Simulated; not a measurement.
# Single-point calculation of Cu

The run: single-point calculation of Cu (P6₃/mmc, 4 atoms in the cell). Method and program: DFT LDA, scalar-relativistic, plane waves, PAW, no spin polarisation.

The structure derives from a Materials Project entry. Figures and captions count atoms from 1; the log counts them from 0 in places.

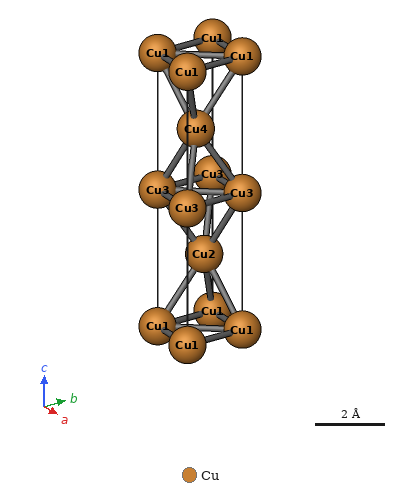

*The structure as given in the input (ball-and-stick view of the cell of the calculation, seen slightly off an axis; atoms are numbered from 1 in the order of the input).*

Input
```yaml
crystal:
  lattice:
    - [2.5307640267, 0.0, 0.0]
    - [-1.2653820134, 2.1917059381, 0.0]
    - [0.0, 0.0, 8.26181508]
  atoms:
    - { symbol: Cu, position: [0.0, 0.0, 0.0] }
    - { symbol: Cu, position: [0.33333333, 0.66666667, 0.25] }
    - { symbol: Cu, position: [0.0, 0.0, 0.5] }
    - { symbol: Cu, position: [0.66666667, 0.33333333, 0.75] }
basis:
  ecutwfc: 420
kpoints:
  mp_grid: { grid: [12, 12, 2] }
hamiltonian:
  xc: lda
scf:
  occupations: { method: gaussian, width: 0.1 }
output:
  forces: true
  stress: true
  eigenvalues: true
```

Machine: 1 thread of Intel Xeon @ 2.50GHz (Skylake/Cascade Lake), 189 GiB of memory available, shared host.

Launched with:
```bash
dft run input.yaml --threads 1 --pin off --max-ram 3072MiB --backend cpu --events-out ev --progress --plain --runs-dir out
```

What the program printed
```
Engine: dft, x86_64-unknown-linux-gnu
Pseudopotentials: kind: paw
Pseudopotential: Cu, paw, valence charge 19, recommended cutoff 420 eV (normal), Cu.paw
Functional definition: SPW92
  exchange = slater_x
  correlation = pw_c
Crystal: 4 atoms, lattice volume = 45.826 Å³
Basis set: ecut = 420 eV, 909 PW (Γ)
Bands: 46, of which v1, the nominal top of the filled ones, is band 38 counted from 1 (37 counted from 0)
Symmetry: 24 space group operations
Space group: P63/mmc (ITA 194), of the structure as read, at distance tolerance 3.6e-5 Å
k-points: 38 of 288
Non-local potential: Cu, projectors of the file, l = 0: 3, l = 1: 2, l = 2: 3, l = 3: 1
PAW form: soft (Blöchl's): semilocal exchange-correlation on the pseudo side does not see the compensation charge
PAW frozen core: Cu, regenerated for the run's functional, and the local potential with it (the file was generated under x = pbe(κ = 0.804, μ = 0.2195149727645171), c = pbe(β = 0.06672455060314922))
PAW one-centre angular grid: Cu, 590 points (default); XC on 64 Gauss nodes
Initial density: superposition of atomic densities (neutral atoms: chi_scale 0, normalization atom), corrected by the library's trained network
Initial wavefunctions: pseudopotential atomic-orbital guess
Functional: x = slater, c = lda
SCF iter   1: F=—  HF=-26222.818119 eV  |F-HF|=—  |Δ(HF+E_count)|=         —  Δρ=2.49e-2  dr2=1.29e-1  ethr=1.77e-3  ⟨swp⟩=5.2  Hψ=5533  notcnv=0  defer=50
preconditioner: auto → Kerker (q_TF=auto, 2.968 Å⁻¹)  [metal: Δε(μ)=0.027 eV  Ē_g=11.013 eV  σ=0.100 eV  W_gap=0.15  n_scr=24 (ndim 8)  ℏωp=36.4 eV  f_vac=0.000  D(μ)=3.43/eV (n_scr^D=50)]
SCF iter   2: F=—  HF=-26222.787221 eV  |F-HF|=—  |Δ(HF+E_count)|=   3.09e-2  Δρ=2.55e-3  dr2=1.23e-3  ethr=1.70e-4  ⟨swp⟩=2.0  Hψ=3009  notcnv=0  defer=107
SCF iter   3: F=—  HF=-26222.786218 eV  |F-HF|=—  |Δ(HF+E_count)|=   1.00e-3  Δρ=2.73e-3  dr2=1.52e-3  ethr=1.62e-6  ⟨swp⟩=2.0  Hψ=2899  notcnv=0  defer=107
SCF iter   4: F=—  HF=-26222.785748 eV  |F-HF|=—  |Δ(HF+E_count)|=   4.70e-4  Δρ=1.02e-3  dr2=2.23e-4  ethr=1.62e-6  ⟨swp⟩=2.3  Hψ=2438  notcnv=0  defer=107
SCF iter   5: F=—  HF=-26222.785700 eV  |F-HF|=—  |Δ(HF+E_count)|=   4.75e-5  Δρ=3.05e-4  dr2=2.53e-5  ethr=2.93e-7  ⟨swp⟩=1.2  Hψ=1679  notcnv=0  defer=107
SCF iter   6: F=—  HF=-26222.785715 eV  |F-HF|=—  |Δ(HF+E_count)|=   1.49e-5  Δρ=1.11e-4  dr2=5.40e-6  ethr=3.34e-8  ⟨swp⟩=2.3  Hψ=2284  notcnv=0  defer=107
SCF iter   7: F=—  HF=-26222.785714 eV  |F-HF|=—  |Δ(HF+E_count)|=   1.00e-6  Δρ=1.72e-5  dr2=2.13e-7  ethr=7.11e-9  ⟨swp⟩=2.3  Hψ=2128  notcnv=0  defer=107
SCF iter   8: F=-26222.785714 eV  HF=-26222.785714 eV  |F-HF|=4.35e-8  |Δ(HF+E_count)|=   2.27e-8  Δρ=8.47e-6  dr2=4.91e-8  ethr=1.32e-10  ⟨swp⟩=7.8  Hψ=6645  notcnv=0
SCF 1 converged in 8 iterations: F = -26222.785714 eV  dr2 = 4.91e-8
  greatest PAW one-centre occupation: 1.000 electrons in one spin orbital (limit 2), on the Cu atom at site 3 (counted from 0), in its partial waves of l = 0
```

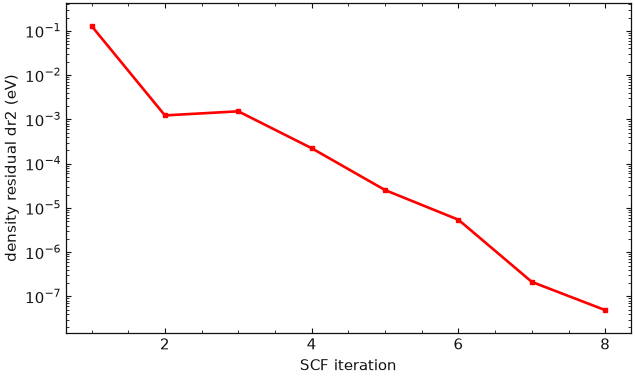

*Convergence of the self-consistent field: density residual dr2 against the SCF iteration.*

The residual falls almost steadily, with no more than small rises.

```
SCF converged after 8 iterations
Free energy (F): -26222.785714 eV
Harris-Foulkes:  -26222.785714 eV  (|F-HF|=4.35e-8)
Internal energy: -26222.768031 eV  (E = F + TS)
E sigma→0 (E₀):  -26222.776872 eV
Entropy (-TS):   -0.017684 eV (-4.421 meV/atom)
Fermi energy:    16.870005 eV
--- Per-component energies (eV) ---
  E_band       = -1412.288170
  E_kinetic    = 1203.344431
  E_local      = -15985.943498  (includes V_loc(G=0)·N_el)
  E_nonlocal   = 1574.655183
  E_hartree    = 7031.981972
  E_xc         = -357.639785
  E_vxc        = -463.852868  (∫ρ·V_xc dr)
  E_paw        = -6370.987975  (= ΣΔE_a)
  E_vpaw       = -1804.470668  (= ΣTr[D̂ρ^β])
  E_aug_tail   = 0.000824  (compensation charges beyond the density's cutoff)
  E_ewald      = -13319.977822
  E_core_change = 1.798640  (= ΣΔE_core)
  E_smearing   = -0.017684  (= −TS)
  E_closure    = -0.000000  (closes the sum)
  Σ components = -26222.785714   (vs F -26222.785714, Δ=0.00e0)
--- Forces (eV/Å), atoms counted from 1 ---
  atom   1  Cu     0.00000000    -0.00000000    -0.00000000
  atom   2  Cu    -0.00000000     0.00000000     0.00000000
  atom   3  Cu     0.00000000     0.00000000     0.00000000
  atom   4  Cu     0.00000000     0.00000000     0.00000000
  max |Σ_I F_I| component: 2.31e-18 eV/Å
--- Stress (GPa, compression-positive) ---
       -8.227032       0.000000       0.000000
        0.000000      -8.227032       0.000000
        0.000000       0.000000      -8.703255
  P = ⅓ Tr σ = -8.3858 GPa (-83.858 kbar)
--- Band table (eV; the first three rows and the last of 38) ---
  k-point 0: bands = ["-94.8387", "-94.8358", "-94.8158", "-94.8128", "-52.7100", "-52.6557", "-52.6390", "-52.6004", "-52.6004", "-52.5969", "-52.5969", "-52.5843", "-52.5754", "-52.5754", "-52.5719", "-52.5719", "7.3382", "9.5001", "9.5141", "11.6803", "13.5807", "13.5843", "13.8309", "13.8309", "13.8316", "13.8316", "13.8432", "14.0346", "14.0346", "14.0533", "14.0533", "14.5667", "14.5667", "14.8298", "14.8298", "14.9952", "14.9952", "15.3005", "15.3005", "15.8823", "20.8565", "29.6523", "29.6537", "38.5412", "39.0207", "39.0207"]
  k-point 1: bands = ["-94.8373", "-94.8373", "-94.8142", "-94.8142", "-52.6921", "-52.6921", "-52.6024", "-52.6024", "-52.5988", "-52.5988", "-52.5988", "-52.5988", "-52.5735", "-52.5735", "-52.5735", "-52.5735", "7.9153", "7.9153", "11.2343", "11.2343", "13.7311", "13.7311", "13.8881", "13.8881", "13.8881", "13.8881", "13.9642", "13.9642", "13.9642", "13.9642", "14.2671", "14.2671", "14.6946", "14.6946", "14.6946", "14.6946", "15.1742", "15.1742", "15.1742", "15.1742", "24.0230", "24.0230", "36.0963", "36.0963", "38.8618", "38.8618"]
  k-point 2: bands = ["-94.8378", "-94.8351", "-94.8150", "-94.8122", "-52.7073", "-52.6560", "-52.6403", "-52.6067", "-52.6023", "-52.6012", "-52.5985", "-52.5855", "-52.5807", "-52.5782", "-52.5770", "-52.5732", "7.5681", "9.7049", "9.7186", "11.8177", "13.4747", "13.5271", "13.7600", "13.7692", "13.8219", "13.8942", "13.9091", "14.0405", "14.0908", "14.1146", "14.1286", "14.4214", "14.5036", "14.6692", "14.8507", "14.9556", "14.9878", "15.0512", "15.3104", "16.8057", "20.9142", "29.8287", "29.8303", "35.4080", "37.0705", "37.2355"]
  k-point 37: bands = ["-94.8235", "-94.8235", "-94.8035", "-94.8035", "-52.6792", "-52.6792", "-52.6671", "-52.6671", "-52.6633", "-52.6633", "-52.6393", "-52.6393", "-52.6175", "-52.6175", "-52.6125", "-52.6125", "12.7458", "12.7458", "12.8427", "12.8427", "12.9135", "12.9135", "13.0485", "13.0485", "13.6126", "13.6126", "13.6492", "13.6492", "14.4247", "14.4247", "14.7407", "14.7407", "15.1909", "15.1909", "15.2896", "15.2896", "20.4129", "20.4129", "20.6855", "20.6855", "21.1559", "21.1559", "24.3042", "24.3042", "25.4757", "25.4757"]
```

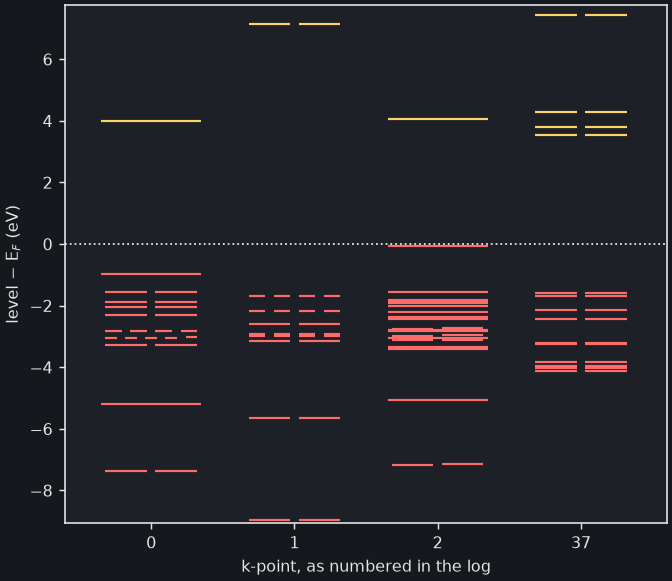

*Kohn–Sham levels near the Fermi level (dotted) at the few k-points that the log prints; levels within 0.02 eV of each other stand side by side.*

The system is metallic on the full mesh.

Results in brief

```tsv
quantity	value
outcome	converged
space group (tolerance 0.01 Å)	P6₃/mmc (194)
electrons treated	76
free energy	−26222.7857 eV
Fermi energy	16.870 eV
gap on the k-point mesh	none (metallic)
pressure	−8.39 GPa
largest force (length of the vector)	under 0.001 eV/Å
wall time	9.1 s
peak memory	0.36 GiB
```

Remarks

The cell is under a tension of 8.4 GPa at this level, so it is not at its equilibrium volume.
